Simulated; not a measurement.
**Field-gradient calculation of Au2S**

Au2S (Pn-3m, 6 atoms in the cell), computed with DFT, PBE, plane-wave PAW, default files, scalar-relativistic, no spin polarisation.

The structure derives from an entry of the Crystallography Open Database. Figures and captions count atoms from 1; the log counts them from 0 in places.

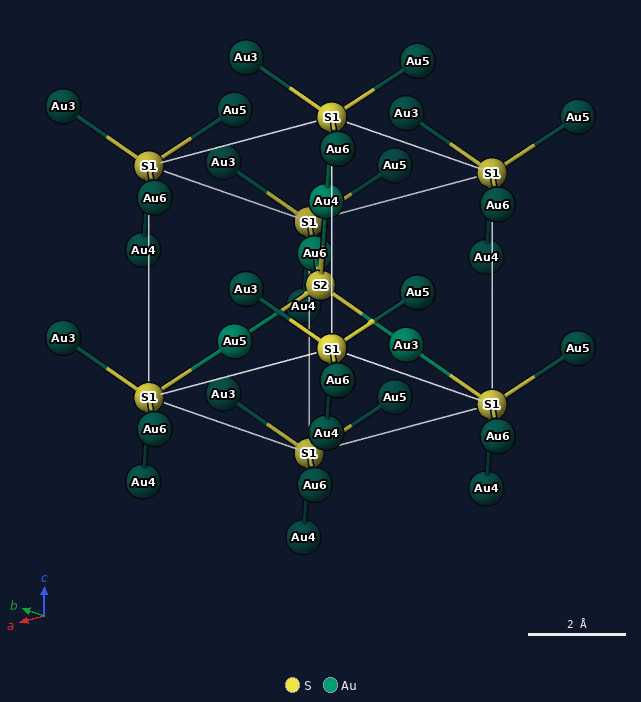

Figure 1. The structure as given in the input (ball-and-stick view of the cell of the calculation, seen at an oblique angle; neighbours outside the cell are drawn fainter; atoms are numbered from 1 in the order of the input).

Summary:

- outcome: converged
- space group (tolerance 0.01 Å): Pn-3m (224)
- electrons treated: 88
- free energy: −54400.7519 eV
- Fermi energy: 12.327 eV
- gap on the k-point mesh: 1.38 eV
- pressure: 19.36 GPa
- field gradient V_zz (10²¹ V/m²): S 0.0000, S 0.0000, Au −58.77, Au −58.77, Au −58.77, Au −58.77
- largest force (length of the vector): under 0.001 eV/Å
- hardware: 1 thread of Arm Neoverse V2, 24 GiB of memory available, shared host
- wall time: 8.6 s
- peak memory: 0.47 GiB

Notes:

The program warns: the field gradients leave out spin–orbit coupling. Spin–orbit coupling is left out, which matters for Au. The cell is under a pressure of 19.4 GPa at this level, so it is not at its equilibrium volume.

The input:
```yaml
crystal:
  lattice:
    - [5.02057, 0.0, 0.0]
    - [0.0, 5.02057, 0.0]
    - [0.0, 0.0, 5.02057]
  atoms:
    - { symbol: S, position: [0.0, 0.0, 0.0] }
    - { symbol: S, position: [0.5, 0.5, 0.5] }
    - { symbol: Au, position: [0.25, 0.25, 0.25] }
    - { symbol: Au, position: [0.25, 0.75, 0.75] }
    - { symbol: Au, position: [0.75, 0.75, 0.25] }
    - { symbol: Au, position: [0.75, 0.25, 0.75] }
kpoints:
  mp_grid: { grid: [7, 7, 7] }
scf:
  occupations: { method: fermi_dirac, width: 0.01 }
hamiltonian:
  xc: pbe
  pseudopotentials: { kind: paw }
output:
  forces: true
  stress: true
  populations: true
  efg:
    quadrupole_moments_barn: { S: -0.0694, Au: 0.547 }
    contact_densities: true
```

Launched with:
```bash
dft run input.yaml --threads 1 --pin off --max-ram 3072MiB --backend cpu --events-out ev --progress --plain --runs-dir out
```

Output:
```
Au: output.efg is read without spin–orbit coupling, which moves field gradients at and beside such atoms by some per cent and up to a factor of two; PAW files take it under magnetization.noncollinear and magnetization.spin_orbit
Engine: dft, aarch64-unknown-linux-gnu
Pseudopotentials: kind: paw
Pseudopotential: S, paw, valence charge 6, recommended cutoff 420 eV (normal), S.paw
Pseudopotential: Au, paw, valence charge 19, recommended cutoff 420 eV (normal), Au.paw
Functional definition: PBE
  parameter kappa = 0.804
  parameter beta = 0.06672455060314922
  exchange = pbe_x(kappa = kappa, mu = beta*pi^2/3)
  correlation = pbe_c(beta = beta)
Crystal: 6 atoms, lattice volume = 126.549 Å³
Basis set: ecut = 420 eV, 2517 PW (Γ), exchange–correlation on 72×72×72 points (8 copies of the dense FFT grid, shifted against one another)
Bands: 53, of which v1, the nominal top of the filled ones, is band 44 counted from 1 (43 counted from 0)
Symmetry: 48 space group operations
Space group: Pn-3m (ITA 224), of the structure as read, at distance tolerance 5.0e-5 Å
k-points: 20 of 343
Non-local potential: S, projectors of the file, l = 0: 2, l = 1: 2, l = 2: 2
Non-local potential: Au, projectors of the file, l = 0: 3, l = 1: 2, l = 2: 2, l = 3: 1
PAW form: soft (Blöchl's): semilocal exchange-correlation on the pseudo side does not see the compensation charge
PAW one-centre angular grid: S, 110 points (default); XC on 64 Gauss nodes
PAW one-centre angular grid: Au, 590 points (default); XC on 64 Gauss nodes
Initial density: superposition of atomic densities (neutral atoms: chi_scale 0, normalization atom), corrected by the library's trained network
Initial wavefunctions: pseudopotential atomic-orbital guess
Functional: x = pbe(κ = 0.804, μ = 0.2195149727645171), c = pbe(β = 0.06672455060314922)
SCF iter   1: F=—  HF=-54400.753698 eV  |F-HF|=—  |Δ(HF+E_count)|=         —  Δρ=1.47e-3  dr2=3.55e-3  ethr=1.77e-3  ⟨swp⟩=7.0  Hψ=4264  notcnv=0
preconditioner: auto → Resta (q_TF=auto, 2.568 Å⁻¹)  ε∞=7.4  [insulator: Δε(μ)=1.369 eV  Ē_g=9.791 eV  σ=0.010 eV  W_gap=1.00  n_scr=32 (ndim 8)  ℏωp=24.7 eV  f_vac=0.020  D(μ)=0.00/eV (n_scr^D=0)  ε∞_Penn≈7.4]
SCF iter   2: F=—  HF=-54400.750972 eV  |F-HF|=—  |Δ(HF+E_count)|=   2.73e-3  Δρ=7.33e-4  dr2=8.30e-4  ethr=4.03e-6  ⟨swp⟩=2.5  Hψ=1973  notcnv=0  defer=53
SCF iter   3: F=—  HF=-54400.751670 eV  |F-HF|=—  |Δ(HF+E_count)|=   6.98e-4  Δρ=1.94e-4  dr2=8.05e-5  ethr=9.43e-7  ⟨swp⟩=2.1  Hψ=1641  notcnv=0  defer=53
SCF iter   4: F=—  HF=-54400.751934 eV  |F-HF|=—  |Δ(HF+E_count)|=   2.64e-4  Δρ=6.00e-5  dr2=4.15e-6  ethr=9.15e-8  ⟨swp⟩=2.0  Hψ=1561  notcnv=0  defer=53
SCF iter   5: F=—  HF=-54400.751939 eV  |F-HF|=—  |Δ(HF+E_count)|=   5.07e-6  Δρ=1.73e-5  dr2=3.09e-7  ethr=4.72e-9  ⟨swp⟩=2.0  Hψ=1510  notcnv=0  defer=53
SCF iter   6: F=-54400.751940 eV  HF=-54400.751940 eV  |F-HF|=4.21e-9  |Δ(HF+E_count)|=   2.12e-7  Δρ=4.94e-6  dr2=2.84e-8  ethr=1.14e-10  ⟨swp⟩=9.6  Hψ=4432  notcnv=0
SCF 1 converged in 6 iterations: F = -54400.751940 eV  dr2 = 2.84e-8
  greatest PAW one-centre occupation: 1.000 electrons in one spin orbital (limit 2), on the Au atom at site 3 (counted from 0), in its partial waves of l = 0
```

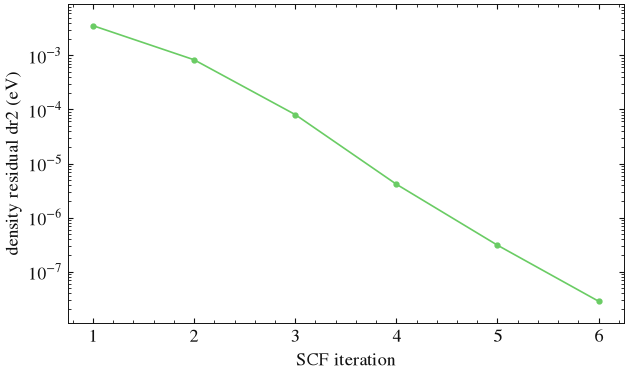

Figure 2. Convergence of the self-consistent field: density residual dr2 against the SCF iteration. The residual falls at every step.

```
SCF converged after 6 iterations
Free energy (F): -54400.751940 eV
Harris-Foulkes:  -54400.751940 eV  (|F-HF|=4.21e-9)
Internal energy: -54400.751940 eV  (E = F + TS)
E sigma→0 (E₀):  -54400.751940 eV
Fermi energy:    12.327245 eV
--- Per-component energies (eV) ---
  E_band       = -1398.620363
  E_kinetic    = 2655.932011
  E_local      = -10078.685357  (includes V_loc(G=0)·N_el)
  E_nonlocal   = 348.022663
  E_hartree    = 4209.350756
  E_xc         = -1112.798095
  E_vxc        = -1284.241387  (∫ρ·V_xc dr)
  E_paw        = -40028.121674  (= ΣΔE_a)
  E_vpaw       = -1458.368788  (= ΣTr[D̂ρ^β])
  E_aug_tail   = 0.005752  (compensation charges beyond the density's cutoff)
  E_ewald      = -10394.457996
  E_smearing   = -0.000000  (= −TS)
  E_closure    = -0.000000  (closes the sum)
  Σ components = -54400.751940   (vs F -54400.751940, Δ=0.00e0)
--- Forces (eV/Å), atoms counted from 1 ---
  atom   1  S     -0.00000000    -0.00000000    -0.00000000
  atom   2  S      0.00000000     0.00000000     0.00000000
  atom   3  Au     0.00000000    -0.00000000     0.00000000
  atom   4  Au     0.00000000    -0.00000000    -0.00000000
  atom   5  Au     0.00000000    -0.00000000    -0.00000000
  atom   6  Au     0.00000000    -0.00000000     0.00000000
  max |Σ_I F_I| component: 4.63e-18 eV/Å
--- Stress (GPa, compression-positive) ---
       19.362118      -0.000000       0.000000
       -0.000000      19.362118       0.000000
        0.000000       0.000000      19.362118
  P = ⅓ Tr σ = 19.3621 GPa (193.621 kbar)
--- PAW observables at the nuclei: V_zz in 10²¹ V/m², potentials from the cell's mean, atoms counted from 1 ---
  atom   1  S  V_zz =    +0.000000   η = 0.0000   by run symmetry: forbidden   C_q = -0.0000 MHz
            electrostatic potential = -1638.469736 V   contact ρ = 19761.963470 e/Å³
  atom   2  S  V_zz =    +0.000000   η = 0.0000   by run symmetry: forbidden   C_q = -0.0000 MHz
            electrostatic potential = -1638.469736 V   contact ρ = 19761.963470 e/Å³
  atom   3  Au V_zz =   -58.768698   η = 0.0000   by run symmetry: allowed   C_q = -777.2984 MHz
            electrostatic potential = -16453.277209 V   contact ρ = 13078810.043786 e/Å³
  atom   4  Au V_zz =   -58.768698   η = 0.0000   by run symmetry: allowed   C_q = -777.2984 MHz
            electrostatic potential = -16453.277209 V   contact ρ = 13078810.043786 e/Å³
  atom   5  Au V_zz =   -58.768698   η = 0.0000   by run symmetry: allowed   C_q = -777.2984 MHz
            electrostatic potential = -16453.277209 V   contact ρ = 13078810.043786 e/Å³
  atom   6  Au V_zz =   -58.768698   η = 0.0000   by run symmetry: allowed   C_q = -777.2984 MHz
            electrostatic potential = -16453.277209 V   contact ρ = 13078810.043786 e/Å³
--- Band table (eV; the first three rows and the last of 20) ---
  k-point 0: bands = ["-92.9989", "-92.9985", "-92.9985", "-92.9985", "-44.9126", "-44.8947", "-44.8947", "-44.8947", "-44.2673", "-44.2673", "-44.2589", "-44.2589", "-44.2589", "-44.2559", "-44.2559", "-44.2559", "-3.7145", "-1.7281", "3.6473", "3.6473", "3.6473", "6.9680", "7.3057", "7.3057", "7.3656", "7.3656", "7.3656", "8.2688", "8.2688", "8.2688", "8.7250", "8.7250", "8.8408", "8.8408", "8.8408", "8.8658", "8.8658", "8.8658", "9.6077", "9.6077", "9.6077", "11.6336", "11.6336", "11.6336", "13.0165", "13.0165", "14.7589", "18.8443", "18.8443", "18.8443", "19.2760", "19.2760", "19.2760"]
  k-point 1: bands = ["-92.9989", "-92.9985", "-92.9985", "-92.9985", "-44.9117", "-44.8956", "-44.8947", "-44.8947", "-44.2669", "-44.2667", "-44.2593", "-44.2588", "-44.2588", "-44.2565", "-44.2560", "-44.2560", "-3.6400", "-1.8683", "3.7136", "3.7136", "3.8426", "6.9951", "6.9951", "7.0116", "7.1345", "7.3620", "7.4208", "8.2626", "8.2626", "8.2771", "8.7345", "8.7506", "8.7539", "8.8260", "8.8610", "8.8610", "9.3035", "9.3035", "9.4895", "9.5798", "9.5798", "10.8340", "11.5848", "11.5848", "13.3264", "14.0262", "14.9415", "17.9882", "17.9882", "18.6081", "18.7609", "19.6109", "19.6109"]
  k-point 2: bands = ["-92.9988", "-92.9986", "-92.9985", "-92.9985", "-44.9092", "-44.8981", "-44.8947", "-44.8947", "-44.2657", "-44.2651", "-44.2605", "-44.2585", "-44.2585", "-44.2580", "-44.2563", "-44.2563", "-3.4229", "-2.2221", "3.8874", "3.8874", "4.3587", "6.3901", "6.3901", "6.5293", "7.3165", "7.5285", "7.5635", "8.3251", "8.3294", "8.3294", "8.4952", "8.7090", "8.7186", "8.8247", "8.8680", "8.8680", "9.2735", "9.4792", "9.4792", "9.8123", "10.0795", "10.0795", "11.4475", "11.4475", "14.1162", "15.4544", "15.6664", "17.1277", "17.1277", "17.6503", "17.9807", "19.0633", "19.0633"]
  k-point 19: bands = ["-92.9986", "-92.9986", "-92.9986", "-92.9986", "-44.9124", "-44.8952", "-44.8946", "-44.8946", "-44.2662", "-44.2662", "-44.2659", "-44.2566", "-44.2566", "-44.2558", "-44.2558", "-44.2558", "-3.5095", "-1.9191", "3.7506", "3.7506", "3.8690", "7.0305", "7.0967", "7.0967", "7.4953", "7.4953", "7.6750", "7.7549", "7.7549", "8.5088", "8.5088", "8.5457", "8.5717", "8.6081", "8.6081", "9.0122", "9.0652", "9.0652", "9.5067", "9.5067", "10.6134", "10.7403", "10.7512", "10.7512", "14.6962", "15.0110", "15.0110", "17.5988", "17.6727", "17.6727", "18.7399", "19.3013", "19.6714"]
--- Löwdin populations: 6 sites ---
  site symbol       q [e]
     0      S      6.3024
     1      S      6.3024
     2     Au     18.7215
     3     Au     18.7215
     4     Au     18.7215
     5     Au     18.7215
  spilling = 0.005785 (of n_electrons = 88.000000)
```

File populations.tsv:
```
# site	symbol	l	j	q
# orbitals = lowdin
# n_electrons = 88.000000
# spilling = 0.005785
0	S	0_3S	-	1.652006
0	S	1_3P	-	4.650404
1	S	0_3S	-	1.652006
1	S	1_3P	-	4.650404
2	Au	0_5S	-	1.990862
2	Au	0_6S	-	1.085757
2	Au	1_5P	-	5.997766
2	Au	2_5D	-	9.647147
3	Au	0_5S	-	1.990862
3	Au	0_6S	-	1.085757
3	Au	1_5P	-	5.997766
3	Au	2_5D	-	9.647147
4	Au	0_5S	-	1.990862
4	Au	0_6S	-	1.085757
4	Au	1_5P	-	5.997766
4	Au	2_5D	-	9.647147
5	Au	0_5S	-	1.990862
5	Au	0_6S	-	1.085757
5	Au	1_5P	-	5.997766
5	Au	2_5D	-	9.647147
```
